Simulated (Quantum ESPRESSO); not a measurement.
# ZrO₂: infrared lines

ZrO₂ in the tetragonal space group P4₂/nmc, a = 3.558 Å and c = 5.112 Å. The modes were computed with LDA in Quantum ESPRESSO (a plane-wave cutoff of 612 eV and 8 × 8 × 4 k-points), at the computed lattice constants. Each line is drawn with a width of 10 cm⁻¹, chosen for the plot; the lines are those of transverse modes, and the longitudinal ones of polar modes lie higher.

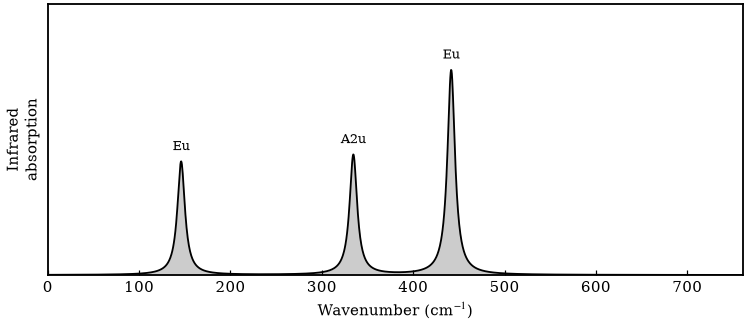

**At which wavenumber is the strongest infrared line?** 441.6 cm⁻¹.

**How many lines does the infrared spectrum show, counting those above 3 % of the strongest?** Three, although there are 15 optical modes at the zone centre.

Pure ZrO₂ takes this form only at high temperature.

Measured cost of this study's runs, whether or not they are used above (LDA, ZrO2, 6 atoms, k-mesh 8×8×4, cutoff 45 Ry), on shared hosts:

| program | run | hardware | wall time |
| --- | --- | --- | --- |
| Quantum ESPRESSO's pw.x | SCF | 4 MPI ranks of Arm Neoverse V1 | 26 s |
| Quantum ESPRESSO's ph.x | phonons by linear response | 4 MPI ranks of Arm Neoverse V1 | 16 min |
| Quantum ESPRESSO's dynmat.x | zone-centre modes, IR and Raman | 1 thread of Arm Neoverse V1 | 0.47 s |

Each time is that of one step. Some steps read the files of earlier runs, which need not all be listed here.

[This study's Quantum ESPRESSO runs used version 7.5.]
